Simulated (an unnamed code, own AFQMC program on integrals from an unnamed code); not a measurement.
# CHAl (singlet): AFQMC on the coupled-cluster ladder at scale of all distances = 1.000, 6-31G, part 2 of 3

unnamed code, Gaussian basis, and an in-house AFQMC program on its integrals; all values are calculated; 6-31G, frozen cores.

## (14) Phaseless AFQMC, single-determinant trial on RHF

It reads the integrals that the CCSD(T) run on this determinant wrote.

Launch:

```
$ afqmc ham --method phaseless --trial hf --walkers 4000 --populations 20 --least-time 40 --time-step 0.005 --steps-per-block 20 --equilibration-blocks 112 --max-blocks 4000 --target-error 0.0008500000000000001 --factor-cut 1e-05 --seed 4629 --taylor-order 6
```

What it wrote:

```text
orbitals 18  electrons 4 4  factors 103 of 297
reference energy -280.06288847 Eh
CCSD correlation -0.14020584 Eh in 17 cycles, weight of the determinant in the CISD state 0.8507
energy of the start -280.062888 Eh
 block  time / (1/Eh)  mean weight  energy / Eh
     1     0.100  1.0005  -280.079988
     2     0.200  1.0005  -280.095391
     3     0.300  1.0007  -280.108258
     4     0.400  1.0006  -280.118382
     5     0.500  1.0006  -280.126897
     6     0.600  1.0005  -280.134959
     7     0.700  1.0005  -280.141740
     8     0.800  1.0005  -280.147695
     9     0.900  1.0005  -280.153439
    10     1.000  1.0005  -280.159435
    19     1.900  1.0002  -280.186281
    28     2.800  1.0001  -280.197694
    37     3.700  1.0000  -280.198995
    46     4.600  1.0000  -280.204263
    55     5.500  0.9999  -280.219850
    64     6.400  1.0000  -280.211524
    73     7.300  0.9998  -280.206215
    82     8.200  0.9998  -280.210190
    91     9.100  1.0001  -280.208185
   100    10.000  1.0004  -280.225650
   109    10.900  0.9999  -280.212223
   118    11.800  1.0001  -280.207858
   127    12.700  0.9999  -280.207763
   136    13.600  1.0001  -280.204524
   145    14.500  0.9998  -280.207907
   154    15.400  1.0000  -280.202871
   163    16.300  1.0001  -280.205829
   172    17.200  1.0000  -280.208329
   181    18.100  0.9999  -280.205623
   190    19.000  1.0004  -280.207939
   199    19.900  1.0000  -280.209507
   208    20.800  0.9999  -280.208539
   217    21.700  1.0002  -280.211173
   226    22.600  0.9999  -280.202066
   235    23.500  1.0000  -280.211661
   244    24.400  0.9998  -280.211222
   253    25.300  1.0003  -280.217478
   262    26.200  1.0000  -280.211732
   271    27.100  0.9998  -280.206609
   280    28.000  1.0000  -280.204357
   289    28.900  0.9998  -280.203576
   298    29.800  1.0001  -280.206083
   307    30.700  0.9999  -280.211527
   316    31.600  0.9999  -280.212069
   325    32.500  1.0000  -280.210666
   334    33.400  1.0000  -280.220798
   343    34.300  1.0000  -280.209021
   352    35.200  1.0000  -280.210763
   361    36.100  0.9998  -280.212644
   370    37.000  0.9999  -280.210526
   379    37.900  1.0001  -280.209644
error from the spread of 20 populations
energy -280.209697 +/- 0.000841 Eh
```

Hardware: 1 × NVIDIA H100 80GB HBM3 with 2 threads of AMD EPYC 7R13 (Zen 3), shared host.

Energy -7624.8943 ± 0.0229 eV. Caveats: constraint bias not in the error.

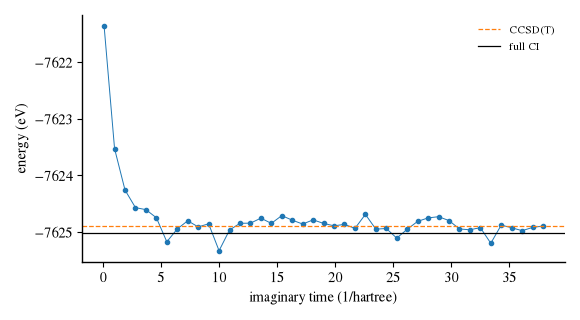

Block energies along the walk.

## (15) Free-projection AFQMC, CISD trial on RHF

It reads the integrals that the CCSD(T) run on this determinant wrote.

Launch:

```
$ afqmc ham --method free --trial cisd --walkers 4000 --time-step 0.03 --max-blocks 4000 --target-error 0.00034 --factor-cut 1e-05 --seed 8175 --times 0,0.3,0.6,1.2,1.8,2.4,3.6,4.8,6 --taylor-order 8
```

What it wrote:

```text
orbitals 18  electrons 4 4  factors 103 of 297
reference energy -280.06288847 Eh
CCSD correlation -0.14020584 Eh in 17 cycles, weight of the determinant in the CISD state 0.8507
repeat  energy at the last time / Eh  error
    10  -280.211481  0.000220
    20  -280.211527  0.000125
    30  -280.211519  0.000121
time / (1/Eh)  energy / Eh  error  mean overlap
  0.00  -280.203116  0.000061  1.1752
  0.30  -280.206195  0.000056  1.1759
  0.60  -280.207818  0.000063  1.1786
  1.20  -280.209487  0.000056  1.1816
  1.80  -280.210372  0.000054  1.1848
  2.40  -280.210702  0.000083  1.1887
  3.60  -280.211153  0.000090  1.1999
  4.80  -280.211320  0.000122  1.2063
  6.00  -280.211473  0.000125  1.2170
energy -280.211473 +/- 0.000125 Eh
```

Energy -7624.9426 ± 0.0034 eV. The run doesn't count as converged. Caveats: remainder of the start not in the error; start not forgotten.

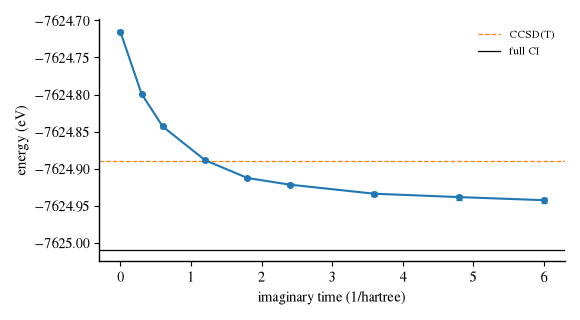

Energy against projection time, with error bars.

## (16) Phaseless AFQMC, single-determinant trial on RHF (settings varied)

It reads the integrals that the CCSD(T) run on this determinant wrote.

Launch:

```
$ afqmc ham --method phaseless --trial hf --walkers 80 --populations 1 --least-time 40 --time-step 0.02 --steps-per-block 5 --equilibration-blocks 100 --max-blocks 400 --target-error 0.00068 --factor-cut 1e-05 --seed 4470 --release-times 0.2,0.4 --release-step 0.02 --release-every 10 --taylor-order 8
```

What it wrote:

```text
orbitals 18  electrons 4 4  factors 103 of 297
reference energy -280.06288847 Eh
CCSD correlation -0.14020584 Eh in 17 cycles, weight of the determinant in the CISD state 0.8507
energy of the start -280.062888 Eh
 block  time / (1/Eh)  mean weight  energy / Eh
     1     0.100  1.0004  -280.080078
     2     0.200  0.9987  -280.100792
     3     0.300  1.0062  -280.113388
     4     0.400  1.0097  -280.120636
     5     0.500  1.0018  -280.129295
     6     0.600  1.0033  -280.144408
     7     0.700  1.0030  -280.141910
     8     0.800  1.0013  -280.144283
     9     0.900  1.0007  -280.143799
    10     1.000  1.0084  -280.138769
    13     1.300  1.0099  -280.172574
    25     2.500  1.0050  -280.203665
    37     3.700  1.0049  -280.240344
    49     4.900  0.9962  -280.193469
    61     6.100  0.9962  -280.214966
    73     7.300  1.0009  -280.200655
    85     8.500  0.9929  -280.171439
    97     9.700  1.0008  -280.183879
   109    10.900  1.0058  -280.241336
   121    12.100  1.0040  -280.182337
   133    13.300  1.0035  -280.222890
   145    14.500  0.9958  -280.237546
   157    15.700  0.9967  -280.195320
   169    16.900  0.9955  -280.227920
   181    18.100  1.0004  -280.195981
   193    19.300  0.9962  -280.248733
   205    20.500  1.0032  -280.257650
   217    21.700  0.9949  -280.221782
   229    22.900  0.9948  -280.206187
   241    24.100  1.0037  -280.226204
   253    25.300  1.0032  -280.196643
   265    26.500  1.0015  -280.206717
   277    27.700  0.9931  -280.175574
   289    28.900  1.0015  -280.184471
   301    30.100  1.0032  -280.205196
   313    31.300  0.9941  -280.188656
   325    32.500  1.0022  -280.203003
   337    33.700  0.9996  -280.249269
   349    34.900  1.0003  -280.253007
   361    36.100  1.0016  -280.227928
   373    37.300  0.9988  -280.233227
   385    38.500  1.0067  -280.232997
   397    39.700  1.0030  -280.224515
   409    40.900  1.0037  -280.207361
   421    42.100  0.9929  -280.232305
   433    43.300  1.0022  -280.227627
   445    44.500  1.0026  -280.198343
   457    45.700  1.0050  -280.205991
   469    46.900  1.0073  -280.203549
   481    48.100  1.0047  -280.187960
   493    49.300  1.0034  -280.197382
blocks merged  error / Eh  count
     1  0.001316  400
     2  0.001750  200
     4  0.002279  100
     8  0.002895  50
    16  0.003634  25
    32  0.004286  12
released: time / (1/Eh)  energy / Eh  error  mean overlap
  0.20  -280.220329  0.004592  0.9997
  0.40  -280.218063  0.004686  1.0061
energy -280.217071 +/- 0.003634 Eh
```

Energy -7625.0950 ± 0.0989 eV. The run doesn't count as converged. Caveats: constraint bias not in the error; error not settled; error above the target.

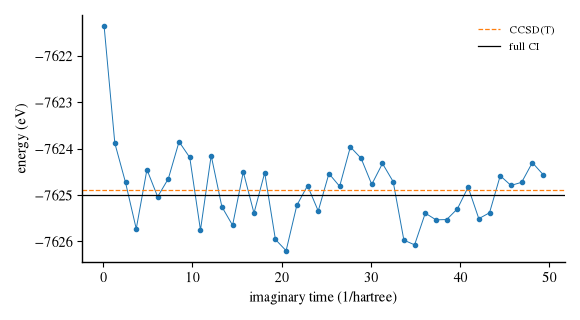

Block energies along the walk.

## (17) Phaseless AFQMC, first-order trial on RHF (settings varied)

It reads the integrals that the CCSD(T) run on this determinant wrote.

Launch:

```
$ afqmc ham --method phaseless --trial mp1 --walkers 80 --populations 1 --least-time 40 --time-step 0.005 --steps-per-block 25 --equilibration-blocks 48 --max-blocks 480 --target-error 0.00068 --factor-cut 1e-05 --seed 7923 --taylor-order 8
```

What it wrote:

```text
orbitals 18  electrons 4 4  factors 103 of 297
reference energy -280.06288847 Eh
CCSD correlation -0.14020584 Eh in 17 cycles, weight of the determinant in the CISD state 0.8507
energy of the start -280.175059 Eh
 block  time / (1/Eh)  mean weight  energy / Eh
     1     0.125  1.0005  -280.177015
     2     0.250  0.9999  -280.179271
     3     0.375  1.0001  -280.181139
     4     0.500  1.0003  -280.182753
     5     0.625  1.0009  -280.186138
     6     0.750  1.0007  -280.185880
     7     0.875  1.0006  -280.189000
     8     1.000  1.0009  -280.191229
     9     1.125  1.0004  -280.194144
    10     1.250  1.0006  -280.193563
    14     1.750  0.9982  -280.198359
    27     3.375  1.0004  -280.201584
    40     5.000  1.0000  -280.210570
    53     6.625  0.9995  -280.218115
    66     8.250  0.9984  -280.209053
    79     9.875  1.0008  -280.203817
    92    11.500  0.9998  -280.205564
   105    13.125  1.0007  -280.205802
   118    14.750  0.9995  -280.210273
   131    16.375  0.9999  -280.207852
   144    18.000  0.9999  -280.208575
   157    19.625  1.0003  -280.215546
   170    21.250  1.0013  -280.216301
   183    22.875  0.9996  -280.209766
   196    24.500  1.0014  -280.207230
   209    26.125  0.9998  -280.212647
   222    27.750  0.9995  -280.210151
   235    29.375  1.0000  -280.215586
   248    31.000  0.9997  -280.209967
   261    32.625  0.9997  -280.211019
   274    34.250  1.0005  -280.201688
   287    35.875  1.0018  -280.212644
   300    37.500  1.0002  -280.197443
   313    39.125  0.9995  -280.200821
   326    40.750  1.0005  -280.222705
   339    42.375  1.0003  -280.223382
   352    44.000  0.9998  -280.252312
   365    45.625  1.0007  -280.213006
   378    47.250  1.0008  -280.219998
   391    48.875  1.0005  -280.215975
   404    50.500  1.0002  -280.229116
   417    52.125  1.0002  -280.207348
   430    53.750  0.9992  -280.211051
   443    55.375  0.9979  -280.215665
   456    57.000  1.0008  -280.214210
   469    58.625  1.0016  -280.231980
   482    60.250  0.9996  -280.213787
   495    61.875  0.9994  -280.206534
   508    63.500  0.9992  -280.224772
   521    65.125  1.0004  -280.214371
blocks merged  error / Eh  count
     1  0.000348  480
     2  0.000458  240
     4  0.000591  120
     8  0.000792  60
    16  0.000917  30
    32  0.000944  15
energy -280.212469 +/- 0.000917 Eh
```

Energy -7624.9697 ± 0.0250 eV. Caveats: constraint bias not in the error.

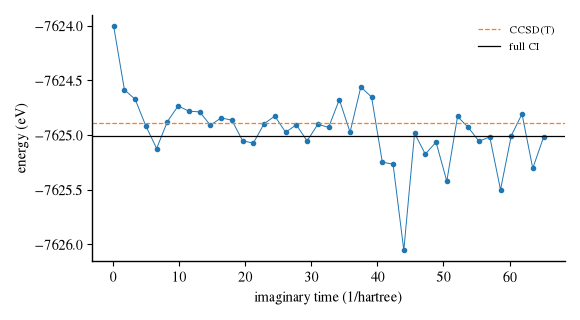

Block energies along the walk.

## (18) UHF

in.yaml

```yaml
crystal:
  periodic: [false, false, false]
  atoms:
    - {symbol: Al, position_ang: [0.000000, 0.000000, 0.110806]}
    - {symbol: C, position_ang: [0.000000, 0.000000, -1.812723]}
    - {symbol: H, position_ang: [0.000000, 0.000000, 1.701917]}
basis:
  gaussian: {orbitals: 6-31G}
magnetization: {spin_polarized: true, initial_magnetization: 0}
hamiltonian: {xc: hf}
output: {orbitals: {seedname: orbitals}}
```

Launch:

```
$ dft run in.yaml --threads 1 --pin off --events-out ev --progress --plain --max-ram 15360MiB --backend cuda --devices 0, --max-vram 18GiB
```

What it wrote (excerpt; [...] marks lines left out):

```text
Functional definition: HF
  name "HF"
  cite "Fock, Z. Phys. 61, 126 (1930) doi:10.1007/BF01340294"
  parent pbe
[...]
297 factors; integrals over basis functions are off by at most 1.3e-4 eV
[...]
mean field -7621.84487255 eV, -280.0976327943 hartree, gradient 4.0e-6 eV, S^2 1.000001; 14 other end points of the search recorded, 0 dependent functions left out
reference -7621.84487255 eV, -280.0976327943 hartree; 10, 10 occupied and 14, 14 virtual orbitals, 297 factors
Total energy: -7621.84487255 eV, -280.0976327943 hartree
```

Wall time 4 s (1 × NVIDIA H100 80GB HBM3 with 1 thread of AMD EPYC 7R13 (Zen 3), shared host); peak host memory 1.5 GiB.

From the report: ⟨S²⟩ of the determinant 1.000 (pure singlet: 0.00). The determinant is far from a pure spin state, so its energy mixes those of several spin states (harmless only where they are near-degenerate, as at dissociation).

## (19) CCSD(T) on UHF

Edit in.yaml of step 18 so:

```diff
@@ -9,3 +9,2 @@
 magnetization: {spin_polarized: true, initial_magnetization: 0}
-hamiltonian: {xc: hf}
-output: {orbitals: {seedname: orbitals}}
+correlation: {method: ccsd_t, electrons: outside_noble_gas, hamiltonian_folder: ham}
```

Launched as before.

What it wrote (excerpt; [...] marks lines left out):

```text
Functional definition: HF
  name "HF"
  cite "Fock, Z. Phys. 61, 126 (1930) doi:10.1007/BF01340294"
  parent pbe
[...]
297 factors; integrals over basis functions are off by at most 1.3e-4 eV
[...]
mean field -7621.84487255 eV, -280.0976327943 hartree, gradient 2.7e-7 eV, S^2 1.000001; 39 other end points of the search recorded, 0 dependent functions left out
determinant -7621.84487255 eV, -280.0976327943 hartree, with singles and doubles -7625.20800818 eV, -280.2212257489 hartree
[...]
reference -7621.84487255 eV, -280.0976327943 hartree; 4, 4 occupied and 14, 14 virtual orbitals, 297 factors
second order -2.66137311 eV of doubles, -0.00000000 eV of singles
cycle   1  -3.41542125 eV  change    8.2e-8 eV  update   4.5e-6
perturbative correction -0.23318859 eV, -0.0085695228 hartree
WARN: the results are in doubt because among natural orbitals full CI differs from the method by +0.570 eV
Total energy: -7625.49348239 eV, -280.2317167328 hartree
In doubt: among natural orbitals full CI differs from the method by +0.570 eV
```

Wall time 17 s (1 × NVIDIA H100 80GB HBM3 with 1 thread of AMD EPYC 7R13 (Zen 3), shared host); peak host memory 1.5 GiB.

From the report: ⟨S²⟩ of the determinant 1.000 (pure singlet: 0.00); correlation -3.6486 eV; T1 0.038; largest double amplitude 0.14. The determinant is far from a pure spin state, so its energy mixes those of several spin states (harmless only where they are near-degenerate, as at dissociation). Mind the lines of doubt at the end of the log.

This run also writes the integrals to the folder ham.

## (20) CCSDT(Q) on UHF

Edit in.yaml of step 19 so:

```diff
@@ -9,2 +9,2 @@
 magnetization: {spin_polarized: true, initial_magnetization: 0}
-correlation: {method: ccsd_t, electrons: outside_noble_gas, hamiltonian_folder: ham}
+correlation: {method: ccsdt_q, electrons: outside_noble_gas}
```

The command is unchanged.

What it wrote (excerpt; [...] marks lines left out):

```text
Functional definition: HF
  name "HF"
  cite "Fock, Z. Phys. 61, 126 (1930) doi:10.1007/BF01340294"
  parent pbe
[...]
501 factors; integrals over basis functions are off by at most 1.2e-7 eV
[...]
mean field -7621.84497190 eV, -280.0976364452 hartree, gradient 1.9e-6 eV, S^2 1.000001; 39 other end points of the search recorded, 0 dependent functions left out
determinant -7621.84497190 eV, -280.0976364452 hartree, with singles and doubles -7625.20812114 eV, -280.2212299003 hartree
[...]
second order -2.66139577 eV of doubles, -0.00000000 eV of singles
cycle   1  -2.98410614 eV  change   -3.2e-1 eV  update   1.2e-1
[...]
cycle   6  -3.87399250 eV  change    1.3e-7 eV  update   3.1e-7
perturbative correction -0.08114065 eV, -0.0029818639 hartree
WARN: the results are in doubt because among natural orbitals full CI differs from the method by +0.790 eV
Total energy: -7625.80010505 eV, -280.2429849075 hartree
In doubt: among natural orbitals full CI differs from the method by +0.790 eV
```

Wall time 19 s (1 × NVIDIA H100 80GB HBM3 with 1 thread of AMD EPYC 7R13 (Zen 3), shared host); peak host memory 1.5 GiB.

From the report: ⟨S²⟩ of the determinant 1.000 (pure singlet: 0.00); correlation -3.9551 eV; T1 0.031; largest double amplitude 0.51. The determinant is far from a pure spin state, so its energy mixes those of several spin states (harmless only where they are near-degenerate, as at dissociation). Mind the lines of doubt at the end of the log.

## (21) CCSDTQ on UHF

Edit in.yaml of step 20 so:

```diff
@@ -9,2 +9,2 @@
 magnetization: {spin_polarized: true, initial_magnetization: 0}
-correlation: {method: ccsdt_q, electrons: outside_noble_gas}
+correlation: {method: ccsdtq, electrons: outside_noble_gas}
```

Same command.

What it wrote (excerpt; [...] marks lines left out):

```text
Functional definition: HF
  name "HF"
  cite "Fock, Z. Phys. 61, 126 (1930) doi:10.1007/BF01340294"
  parent pbe
[...]
501 factors; integrals over basis functions are off by at most 1.2e-7 eV
[...]
mean field -7621.84497190 eV, -280.0976364452 hartree, gradient 1.9e-6 eV, S^2 1.000001; 39 other end points of the search recorded, 0 dependent functions left out
determinant -7621.84497190 eV, -280.0976364452 hartree, with singles and doubles -7625.20812114 eV, -280.2212299003 hartree
[...]
reference -7621.84497190 eV, -280.0976364452 hartree; 4, 4 occupied and 14, 14 virtual orbitals, 501 factors
second order -2.66139577 eV of doubles, -0.00000000 eV of singles
cycle   1  -2.98410732 eV  change   -3.2e-1 eV  update   1.2e-1
[...]
cycle  10  -3.94310895 eV  change    2.2e-7 eV  update   7.6e-8
WARN: the results are in doubt because among natural orbitals full CI differs from the method by +0.789 eV
Total energy: -7625.78808085 eV, -280.2425430265 hartree
In doubt: among natural orbitals full CI differs from the method by +0.789 eV
```

It took 50 s on 1 × NVIDIA H100 80GB HBM3 with 1 thread of AMD EPYC 7R13 (Zen 3), shared host; peak host memory 1.5 GiB.

From the report: ⟨S²⟩ of the determinant 1.000 (pure singlet: 0.00); correlation -3.9431 eV; T1 0.030; largest double amplitude 0.59. The determinant is far from a pure spin state, so its energy mixes those of several spin states (harmless only where they are near-degenerate, as at dissociation). Mind the lines of doubt at the end of the log.

## (22) Phaseless AFQMC, CISD trial on UHF

It reads the integrals that the CCSD(T) run on this determinant wrote.

Launch:

```
$ afqmc ham --method phaseless --trial cisd --walkers 4000 --populations 20 --least-time 60 --time-step 0.005 --steps-per-block 50 --equilibration-blocks 28 --max-blocks 4000 --target-error 0.00017 --factor-cut 1e-05 --start spin_pure --seed 4602 --release-times 0.24,0.51,0.99,1.62,2.4 --release-step 0.03 --release-every 3 --taylor-order 6
```

What it wrote:

```text
orbitals 18  electrons 4 4  factors 103 of 297
reference energy -280.09763279 Eh
CCSD correlation -0.12551410 Eh in 18 cycles, weight of the determinant in the CISD state 0.8216
energy of the start -280.244537 Eh
 block  time / (1/Eh)  mean weight  energy / Eh
     1     0.250  0.9996  -280.230289
     2     0.500  0.9996  -280.223403
     3     0.750  0.9999  -280.219622
     4     1.000  0.9999  -280.217230
     5     1.250  0.9999  -280.215815
     6     1.500  0.9999  -280.214617
     7     1.750  0.9999  -280.214535
     8     2.000  0.9998  -280.214316
     9     2.250  1.0000  -280.214240
    10     2.500  1.0000  -280.214226
    11     2.750  1.0000  -280.214208
    13     3.250  0.9998  -280.214367
    15     3.750  1.0001  -280.213117
    17     4.250  1.0000  -280.212855
    19     4.750  1.0000  -280.213274
    21     5.250  0.9999  -280.213657
    23     5.750  1.0000  -280.214376
    25     6.250  0.9999  -280.213304
    27     6.750  1.0001  -280.213279
    29     7.250  1.0000  -280.214803
    31     7.750  1.0002  -280.214815
    33     8.250  1.0003  -280.213940
    35     8.750  0.9997  -280.213556
    37     9.250  0.9997  -280.212997
    39     9.750  1.0001  -280.213408
    41    10.250  1.0001  -280.212836
    43    10.750  1.0000  -280.213538
    45    11.250  1.0001  -280.213195
    47    11.750  1.0000  -280.213406
    49    12.250  0.9994  -280.212556
    51    12.750  1.0000  -280.212896
    53    13.250  1.0002  -280.213148
    55    13.750  1.0000  -280.213504
    57    14.250  1.0000  -280.212348
    59    14.750  0.9995  -280.212041
    61    15.250  0.9999  -280.212074
    63    15.750  1.0003  -280.213797
    65    16.250  1.0001  -280.212118
    67    16.750  1.0002  -280.212240
    69    17.250  1.0000  -280.212157
    71    17.750  0.9999  -280.212726
    73    18.250  1.0002  -280.212474
    75    18.750  1.0001  -280.212318
    77    19.250  1.0002  -280.212328
    79    19.750  1.0000  -280.213600
    81    20.250  1.0001  -280.212940
    83    20.750  1.0001  -280.212453
    85    21.250  0.9999  -280.213546
    87    21.750  0.9998  -280.213478
    89    22.250  1.0000  -280.212822
    91    22.750  1.0000  -280.213236
    93    23.250  1.0002  -280.213043
    95    23.750  1.0001  -280.213069
    97    24.250  1.0001  -280.213233
error from the spread of 20 populations
released: time / (1/Eh)  energy / Eh  error  mean overlap
  0.24  -280.213063  0.000133  0.9998
  0.51  -280.213070  0.000178  1.0023
  0.99  -280.213068  0.000191  0.9993
  1.62  -280.213063  0.000242  0.9986
  2.40  -280.213598  0.000214  1.0002
energy -280.213068 +/- 0.000162 Eh
```

Energy -7624.9860 ± 0.0044 eV. Caveats: constraint bias not in the error; large difference.

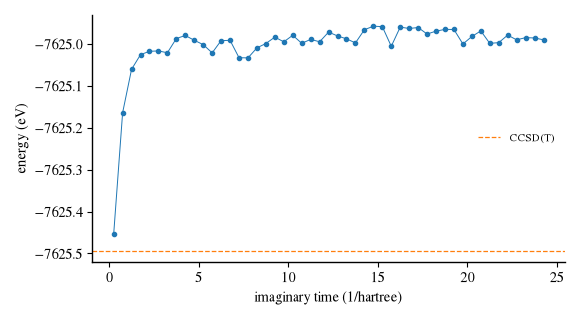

Block energies along the walk.

[end of part 2 of 3]
